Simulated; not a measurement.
```
CELL_PARAMETERS angstrom
6.58109 0.00000 0.00000
0.00000 6.58109 0.00000
0.00000 0.00000 6.58109
ATOMIC_POSITIONS crystal
Ce 0.00000 0.00000 0.00000
Ce 0.50000 0.50000 0.00000
Ce 0.50000 0.00000 0.50000
Ce 0.00000 0.50000 0.50000
Sb 0.50000 0.00000 0.00000
Sb 0.00000 0.50000 0.00000
Sb 0.00000 0.00000 0.50000
Sb 0.50000 0.50000 0.50000
```

Space group Fm-3m; the SCF solution may not be the lowest one; no Hubbard U on the f states and no spin–orbit coupling; spin-polarised.

Level of theory: the program Kohn-Sham DFT of a periodic cell, BLYP, built-in PAW.

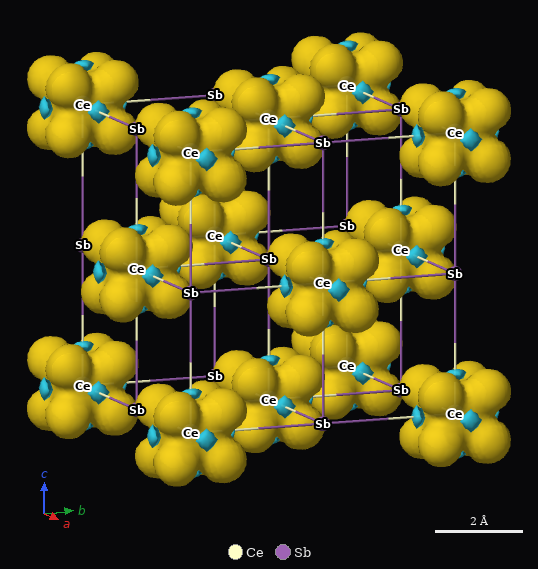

CeSb. Isosurfaces of the magnetisation density (up minus down) at +0.01 (yellow) and −0.01 e/Å³ (cyan), seen slightly off an axis. Sticks mark near contacts.

Core electrons are frozen (PAW), and the valence fields are smoothed inside the atomic spheres.

Question: Describe the spin distribution.

Answer: The spin density sits on Ce: +1.0 μB (×4) in one cell of 8 atoms: parallel moments, as they must be, since the calculation's own cell holds one magnetic site. The cell of the calculation (2 atoms) carries 1.0 μB of net spin moment.

Timing: the BLYP cell relaxation behind this (2 atoms in its input) took 15 s of wall time on 2 threads of Arm Neoverse V1, with a peak memory of 0.4 GiB. Launch command: `dft run input.yaml --threads 2 --pin off --max-ram 5632MiB --backend cpu --events-out ev --progress --plain --runs-dir out`. The host was shared with other jobs. The program was a development build.
